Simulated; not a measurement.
**CrAu4: single-point calculation (part 1 of 2)**

The run: single-point calculation of CrAu4 (I4/m, 5 atoms in the cell). Method and program: DFT, PBE, plane waves, PAW, spin-orbit coupling, Ueff = 4 eV on Cr d.

The structure derives from a Materials Project entry. Figures and captions count atoms from 1; the log counts them from 0 in places.

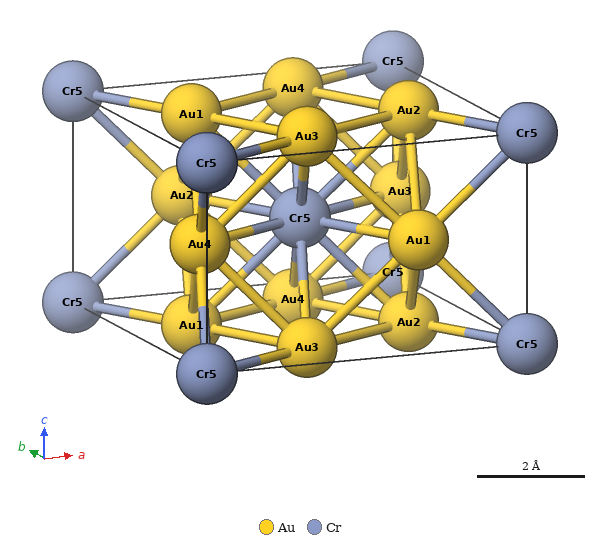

Figure 1. The structure as given in the input (ball-and-stick view of the cell 2 times as large as that of the calculation, set on its symmetry axes, seen slightly off an axis; atoms are numbered from 1 in the order of the input). An atom can appear more than once, as a periodic image.

### Summary

| quantity | value |
| --- | --- |
| outcome | converged |
| space group (tolerance 0.01 Å) | I4/m (87) |
| electrons treated | 90 |
| free energy | −56123.5965 eV |
| Fermi energy | 18.791 eV |
| net moment of the cell | 4.45 μB |
| integrated absolute moment | 4.63 μB |
| pressure | 4.39 GPa |
| largest force (length of the vector) | 0.223 eV/Å |
| hardware | 4 threads of Arm Neoverse V2, 24 GiB of memory available, shared host |
| wall time | 1.9 min (CPU time 7.4 min) |
| peak memory | 2.1 GiB |

### Remarks

Settings chosen away from the usual ones: hamiltonian.hubbard = {"sites": [{"species": "Cr", "l": "d", "u_eff": 4.0}], "double_counting": "fll"}. Warnings of the run: the SCF threshold is looser than advised for the printed stress.

### Input
```yaml
crystal:
  lattice:
    - [-3.2544800605, 3.2544800605, 2.0316068125]
    - [3.2544800605, -3.2544800605, 2.0316068125]
    - [3.2544800605, 3.2544800605, -2.0316068125]
  atoms:
    - { symbol: Au, position: [0.3978773106, 0.203591012, 0.6014683226] }
    - { symbol: Au, position: [0.6021226894, 0.796408988, 0.3985316774] }
    - { symbol: Au, position: [0.796408988, 0.3978773106, 0.1942862986] }
    - { symbol: Au, position: [0.203591012, 0.6021226894, 0.8057137014] }
    - { symbol: Cr, position: [0.0, 0.0, 0.0], spin: 2.0, spin_axis: [0.0, 0.0, 1.0] }
basis:
  ecutwfc: 420
  ecutrho_ratio: 4
kpoints:
  mp_grid: { grid: [8, 8, 8] }
hamiltonian:
  xc: pbe
  hubbard: { sites: [{ species: Cr, l: d, u_eff: 4.0 }], double_counting: fll }
scf:
  occupations: { method: gaussian, width: 0.05 }
output:
  forces: true
  stress: true
  write_density: true
  write_potential: true
  elf: true
  volumetric_format: npy
magnetization:
  noncollinear: true
  spin_orbit: true
```

Command:
```bash
dft run input.yaml --threads 4 --pin off --max-ram 7168MiB --backend cpu --events-out ev --progress --plain --runs-dir out
```

### What the program printed
```
Warning: output.stress: scf.convergence.dr2_threshold = 1e-7 eV (the SCF's general default) is looser than the 5e-10 eV advised for a printed stress (1e-10 eV for each atom of the cell: 5). What an SCF threshold leaves in a stress goes as its square root, and in the free energy as the threshold itself, and one threshold admits the most on a small cell: of the crystals measured, under no hybrid functional and no lock of the moments, on runs that ended without the residual-converged pass, on stresses that held no estimate of that error, the worst erred by over 100 MPa in a component at 1e-7 eV an atom and by under 5 at 1e-10. Set scf.convergence.dr2_threshold to 5e-10 eV or tighter. The threshold is an SCF's pass mark: one that does not reach it within its budget of iterations ends unconverged, or closes short of it on a stop that the run arms, and scf.convergence.dr2_threshold's page says what that costs each kind of run
Au: projections on atomic orbitals take those of the free atom [Kr 4d10 4f14] 5s2 5p6 5d10 6s1, of charge +0.00 (hamiltonian.pseudopotentials.projection_atoms); the dataset's partial waves leave at most 4.6e-6 of an orbital's norm unspanned inside its sphere
Cr: projections on atomic orbitals take those of the free atom [Ne] 3s2 3p6 3d5 4s1, of charge +0.00 (hamiltonian.pseudopotentials.projection_atoms); the dataset's partial waves leave at most 4.0e-10 of an orbital's norm unspanned inside its sphere
Engine: dft, aarch64-unknown-linux-gnu
Pseudopotentials: kind: paw_fr
Pseudopotential: Au, paw_fr, valence charge 19, recommended cutoff 420 eV (normal), Au.paw#standard-fr
Pseudopotential: Cr, paw_fr, valence charge 14, recommended cutoff 420 eV (normal), Cr.paw#standard-fr
Functional definition: PBE
  parameter kappa = 0.804
  parameter beta = 0.06672455060314922
  exchange = pbe_x(kappa = kappa, mu = beta*pi^2/3)
  correlation = pbe_c(beta = beta)
Crystal: 5 atoms, lattice volume = 86.072 Å³
Basis set: ecut = 420 eV, 1687 PW (Γ), exchange–correlation on 72×72×72 points (8 copies of the dense FFT grid, shifted against one another)
Bands: 108, of which v1, the nominal top of the filled ones, is band 90 counted from 1 (89 counted from 0)
Symmetry: 8 space group operations
Magnetic group: BNS 87.75 (UNI 735), of the structure as read, at distance tolerance 4.4e-5 Å
k-points: 78 of 512
Projection manifold: j_resolved (fully-relativistic pseudo-atomic orbitals)
Non-local potential: Au, projectors of the file, l = 0: 3, l = 1: 4, l = 2: 4, l = 3: 2
Non-local potential: Cr, projectors of the file, l = 0: 3, l = 1: 4, l = 2: 6, l = 3: 2
PAW form: soft (Blöchl's): semilocal exchange-correlation on the pseudo side does not see the compensation charge
PAW one-centre angular grid: Au, 590 points (default); XC on 64 Gauss nodes
PAW one-centre angular grid: Cr, 590 points (default); XC on 64 Gauss nodes
Initial density: superposition of atomic densities (chi_scale 0.1, normalization cell, long waves kept (reshape's long-wave potential 0.00 eV rms))
Starting moments: Σ|m| = 2 μB on 1 of 5 sites
Initial wavefunctions: pseudopotential atomic-orbital guess
Functional: x = pbe(κ = 0.804, μ = 0.2195149727645171), c = pbe(β = 0.06672455060314922)
SCF iter   1: F=—  HF=-56128.670969 eV  |F-HF|=—  |Δ(HF+E_count)|=         —  Δρ=2.15e-1  dr2=6.93e1  dr2_m=7.69e-1  ethr=3.10e-3  |M|=3.14e0 ∫|m|=3.31e0 μB  |m|>n=0.0e0 m-floor=0.0e0 τ_xc=0.0e0 mc-row=0.0e0  β_m=1.00  ⟨swp⟩=5.9  Hψ=35677  notcnv=0  defer=173
preconditioner: auto → Kerker (q_TF=auto, 2.749 Å⁻¹)  [metal: Δε(μ)=0.009 eV  Ē_g=7.068 eV  σ=0.050 eV  W_gap=0.10  n_scr=36 (ndim 8)  ℏωp=28.3 eV  f_vac=0.000  D(μ)=3.80/eV (n_scr^D=36)]
spin=Noncollinear: Kerker preconditioning applied to the charge; magnetization (m_x, m_y, m_z) channels mix plain (no charge-response kernel on spin).
SCF iter   2: F=—  HF=-56123.165165 eV  |F-HF|=—  |Δ(HF+E_count)|=    5.51e0  Δρ=7.63e-2  dr2=5.05e0  dr2_m=4.38e-1  ethr=3.10e-3  |M|=3.61e0 ∫|m|=3.84e0 μB  |m|>n=0.0e0 m-floor=0.0e0 τ_xc=1.2e-3 mc-row=0.0e0  β_m=1.00  ⟨swp⟩=3.0  Hψ=17401  notcnv=0  defer=749
SCF iter   3: F=—  HF=-56122.920642 eV  |F-HF|=—  |Δ(HF+E_count)|=   2.45e-1  Δρ=3.84e-2  dr2=2.18e0  dr2_m=2.90e-1  ethr=3.10e-3  |M|=4.18e0 ∫|m|=4.38e0 μB  |m|>n=0.0e0 m-floor=0.0e0 τ_xc=2.6e-3 mc-row=0.0e0  β_m=1.00  ⟨swp⟩=2.1  Hψ=14379  notcnv=0  defer=792
SCF iter   4: F=—  HF=-56122.868361 eV  |F-HF|=—  |Δ(HF+E_count)|=   5.23e-2  Δρ=1.48e-2  dr2=3.50e-1  dr2_m=3.39e-2  ethr=2.43e-3  |M|=4.35e0 ∫|m|=4.52e0 μB  |m|>n=0.0e0 m-floor=0.0e0 τ_xc=3.7e-3 mc-row=0.0e0  β_m=1.00  ⟨swp⟩=2.9  Hψ=12759  notcnv=0  defer=802
SCF iter   5: F=—  HF=-56123.281211 eV  |F-HF|=—  |Δ(HF+E_count)|=   4.13e-1  Δρ=2.30e-2  dr2=6.04e-1  dr2_m=3.47e-2  ethr=3.88e-4  |M|=4.25e0 ∫|m|=4.40e0 μB  |m|>n=0.0e0 m-floor=0.0e0 τ_xc=4.4e-3 mc-row=0.0e0  β_m=0.30  ⟨swp⟩=3.4  Hψ=17536  notcnv=0  defer=905
Mixer restart at iter 5: flushing history
spin-set hold released at iteration 5 (site moments contracting): the magnetisation degrees of freedom join the quasi-Newton model from the next iteration; the mixer history was flushed
SCF iter   6: F=—  HF=-56123.386542 eV  |F-HF|=—  |Δ(HF+E_count)|=   1.05e-1  Δρ=9.15e-3  dr2=8.69e-2  dr2_m=3.32e-3  ethr=3.88e-4  |M|=4.38e0 ∫|m|=4.53e0 μB  |m|>n=0.0e0 m-floor=0.0e0 τ_xc=4.5e-3 mc-row=0.0e0  β_m=0.49  ⟨swp⟩=2.2  Hψ=11875  notcnv=0  defer=915
SCF iter   7: F=—  HF=-56123.544264 eV  |F-HF|=—  |Δ(HF+E_count)|=   1.58e-1  Δρ=4.88e-3  dr2=1.45e-2  dr2_m=4.71e-3  ethr=9.66e-5  |M|=4.43e0 ∫|m|=4.58e0 μB  |m|>n=0.0e0 m-floor=0.0e0 τ_xc=4.9e-3 mc-row=0.0e0  β_m=0.74  ⟨swp⟩=2.3  Hψ=13758  notcnv=0  defer=914
SCF iter   8: F=—  HF=-56123.596765 eV  |F-HF|=—  |Δ(HF+E_count)|=   5.25e-2  Δρ=2.54e-3  dr2=6.02e-3  dr2_m=1.27e-3  ethr=1.61e-5  |M|=4.46e0 ∫|m|=4.62e0 μB  |m|>n=0.0e0 m-floor=0.0e0 τ_xc=5.3e-3 mc-row=0.0e0  β_m=0.77  ⟨swp⟩=2.5  Hψ=15718  notcnv=0  defer=916
SCF iter   9: F=—  HF=-56123.596311 eV  |F-HF|=—  |Δ(HF+E_count)|=   4.54e-4  Δρ=3.87e-4  dr2=1.45e-4  dr2_m=4.95e-6  ethr=6.69e-6  |M|=4.45e0 ∫|m|=4.62e0 μB  |m|>n=0.0e0 m-floor=0.0e0 τ_xc=5.3e-3 mc-row=0.0e0  β_m=0.88  ⟨swp⟩=2.0  Hψ=13602  notcnv=0  defer=915
SCF iter  10: F=—  HF=-56123.596352 eV  |F-HF|=—  |Δ(HF+E_count)|=   4.08e-5  Δρ=2.53e-4  dr2=5.09e-5  dr2_m=8.58e-6  ethr=1.61e-7  |M|=4.45e0 ∫|m|=4.62e0 μB  |m|>n=0.0e0 m-floor=0.0e0 τ_xc=5.3e-3 mc-row=0.0e0  β_m=0.94  ⟨swp⟩=2.0  Hψ=13924  notcnv=0  defer=915
SCF iter  11: F=—  HF=-56123.596521 eV  |F-HF|=—  |Δ(HF+E_count)|=   1.69e-4  Δρ=8.10e-5  dr2=5.63e-6  dr2_m=1.30e-6  ethr=5.66e-8  |M|=4.45e0 ∫|m|=4.62e0 μB  |m|>n=0.0e0 m-floor=0.0e0 τ_xc=5.2e-3 mc-row=0.0e0  β_m=0.93  ⟨swp⟩=2.0  Hψ=8592  notcnv=0  defer=915
SCF iter  12: F=—  HF=-56123.596520 eV  |F-HF|=—  |Δ(HF+E_count)|=   4.42e-7  Δρ=1.77e-5  dr2=3.51e-7  dr2_m=5.86e-8  ethr=6.26e-9  |M|=4.45e0 ∫|m|=4.62e0 μB  |m|>n=0.0e0 m-floor=0.0e0 τ_xc=5.2e-3 mc-row=0.0e0  β_m=0.97  ⟨swp⟩=2.0  Hψ=11877  notcnv=0  defer=915
SCF iter  13: F=-56123.596520 eV  HF=-56123.596520 eV  |F-HF|=2.90e-9  |Δ(HF+E_count)|=   2.32e-8  Δρ=2.38e-6  dr2=6.15e-9  dr2_m=1.83e-9  ethr=1.11e-10  |M|=4.45e0 ∫|m|=4.62e0 μB  |m|>n=0.0e0 m-floor=0.0e0 τ_xc=5.2e-3 mc-row=0.0e0  ⟨swp⟩=15.7  Hψ=59525  notcnv=0
SCF 1 converged in 13 iterations: F = -56123.596520 eV  dr2 = 6.15e-9
  greatest PAW one-centre occupation: 1.000 electrons in one spin orbital (limit 2), on the Au atom at site 1 (counted from 0), in its partial waves of l = 0
```

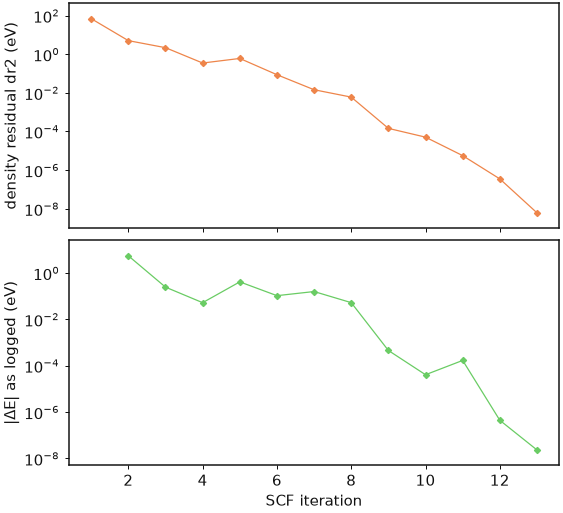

Figure 2. Convergence of the self-consistent field: density residual dr2 and size of the energy change against the SCF iteration. The residual falls almost steadily, with no more than small rises.

```
SCF converged after 13 iterations
Magnetization: |M| = 4.4537 μB,  M = (-0.0000, -0.0000, +4.4537) μB
Absolute magnetization: 4.6312 μB (∫|m|, with the PAW one-centre terms)
  site 0: m = (+0.0000, -0.0000, +0.0111) μB, |m| = 0.0111 μB  (R = 1.18 Å)
  site 1: m = (+0.0000, -0.0000, +0.0111) μB, |m| = 0.0111 μB  (R = 1.18 Å)
  site 2: m = (+0.0000, +0.0000, +0.0111) μB, |m| = 0.0111 μB  (R = 1.18 Å)
  site 3: m = (+0.0000, -0.0000, +0.0111) μB, |m| = 0.0111 μB  (R = 1.18 Å)
  site 4: m = (+0.0000, -0.0000, +4.0634) μB, |m| = 4.0634 μB  (R = 1.19 Å)
Free energy (F): -56123.596520 eV
Harris-Foulkes:  -56123.596520 eV  (|F-HF|=2.90e-9)
Internal energy: -56123.594746 eV  (E = F + TS)
E sigma→0 (E₀):  -56123.595633 eV
Entropy (-TS):   -0.001774 eV (-0.355 meV/atom)
Fermi energy:    18.790646 eV
--- Per-component energies (eV) ---
  E_band       = -1135.778402
  E_kinetic    = 2762.810728
  E_local      = -8523.676341  (includes V_loc(G=0)·N_el)
  E_nonlocal   = 328.474350
  E_hartree    = 3627.325348
  E_xc         = -1052.136153
  E_vxc        = -1279.528545  (∫ρ·V_xc dr)
  E_hubbard    = 0.956646  (on-site DFT+U / exact-exchange correction)
  E_vhub       = -8.134449  (the Hubbard potential's part of the band-sum identity)
  E_paw        = -40139.720591  (= ΣΔE_a)
  E_vpaw       = -1670.378797  (= ΣTr[D̂ρ^β])
  E_aug_tail   = 0.005795  (compensation charges beyond the density's cutoff)
  E_ewald      = -13127.634528
  E_smearing   = -0.001774  (= −TS)
  E_closure    = -0.000000  (closes the sum)
  Σ components = -56123.596520   (vs F -56123.596520, Δ=0.00e0)
--- Hubbard shell moments (per corrected site; Tr N, ν in electrons; μ in μ_B) ---
  shell 0: Tr N=5.0239  μ_S=(+0.0000, -0.0000, +4.4946)  μ_L=(+0.0000, +0.0000, -0.0153)  μ=(+0.0000, +0.0000, +4.4793)  ν=0.0096 along (+0.000, +0.000, +1.000)
--- Forces (eV/Å), atoms counted from 1 ---
  atom   1  Au    -0.20910568     0.07831897    -0.00000000
  atom   2  Au     0.20910568    -0.07831897     0.00000000
  atom   3  Au     0.07831897     0.20910568    -0.00000000
  atom   4  Au    -0.07831897    -0.20910568    -0.00000000
  atom   5  Cr    -0.00000000    -0.00000000     0.00000000
  max |Σ_I F_I| component: 2.97e-17 eV/Å
--- Stress (GPa, compression-positive) ---
        4.349607       0.000001       0.000000
       -0.000001       4.349607      -0.000000
        0.000000      -0.000000       4.485061
  P = ⅓ Tr σ = 4.3948 GPa (43.948 kbar)
--- Band table (eV; the first three rows and the last of 78) ---
  k-point 0: bands = ["-86.5506", "-86.5444", "-86.5394", "-86.5394", "-86.5370", "-86.5258", "-86.5258", "-86.5221", "-52.8486", "-50.3021", "-50.3016", "-50.3000", "-50.2962", "-50.2959", "-50.2950", "-50.2602", "-50.2551", "-48.7971", "-33.8409", "-33.8337", "-33.8315", "-33.8250", "-33.8082", "-33.7941", "-33.7914", "-33.7875", "-33.7674", "-33.7618", "-33.7593", "-33.7522", "-33.6803", "-33.6754", "-33.6718", "-33.6655", "-24.6665", "-24.3433", "-23.9328", "-20.5408", "-20.2297", "-19.9277", "9.4201", "9.6081", "12.7273", "12.7385", "12.7472", "12.7723", "12.9668", "13.0156", "13.0160", "13.0163", "13.0224", "13.0530", "13.0873", "13.1809", "13.2453", "13.3121", "13.3620", "13.3746", "13.8236", "13.8444", "13.9425", "14.0105", "14.0778", "14.1414", "14.1854", "14.3733", "14.7502", "14.9523", "15.1943", "15.2698", "15.4149", "15.8002", "15.8048", "15.8271", "15.8349", "15.8465", "15.8622", "15.9239", "15.9305", "16.7133", "16.7310", "16.7315", "16.8117", "16.8307", "16.9318", "17.4276", "17.5960", "18.3126", "20.5758", "20.7521", "20.7545", "20.7662", "20.9277", "21.1097", "21.6239", "23.2924", "23.3309", "23.3674", "23.9586", "25.0382", "25.6286", "25.6935", "25.7947", "25.9014", "26.0628", "26.4382", "26.6035", "26.7739"]
  k-point 1: bands = ["-86.5503", "-86.5447", "-86.5397", "-86.5393", "-86.5367", "-86.5259", "-86.5254", "-86.5225", "-52.8487", "-50.3034", "-50.3020", "-50.2978", "-50.2970", "-50.2963", "-50.2919", "-50.2614", "-50.2564", "-48.7971", "-33.8413", "-33.8344", "-33.8298", "-33.8242", "-33.8079", "-33.7971", "-33.7904", "-33.7888", "-33.7623", "-33.7565", "-33.7563", "-33.7509", "-33.6846", "-33.6784", "-33.6739", "-33.6690", "-24.6665", "-24.3432", "-23.9328", "-20.5409", "-20.2297", "-19.9277", "9.5570", "9.7424", "12.5169", "12.6316", "12.7252", "12.7516", "12.7665", "12.8194", "12.9356", "12.9623", "13.0501", "13.1031", "13.1204", "13.2196", "13.2594", "13.3275", "13.3276", "13.3950", "13.7711", "13.8463", "13.9537", "14.0954", "14.1211", "14.1795", "14.5062", "14.5420", "14.8510", "14.9707", "15.2145", "15.2700", "15.4607", "15.6860", "15.7270", "15.7492", "15.7668", "15.8743", "15.8803", "16.0432", "16.0600", "16.5701", "16.6619", "16.7234", "16.7575", "16.8236", "17.0060", "17.4810", "17.6617", "18.0023", "19.3936", "20.0548", "20.6181", "20.8351", "21.1126", "22.3856", "22.7164", "23.1901", "23.2122", "23.4303", "23.8669", "24.9468", "25.0361", "25.3789", "25.7152", "25.9454", "26.0978", "26.2618", "26.2954", "26.5675"]
```
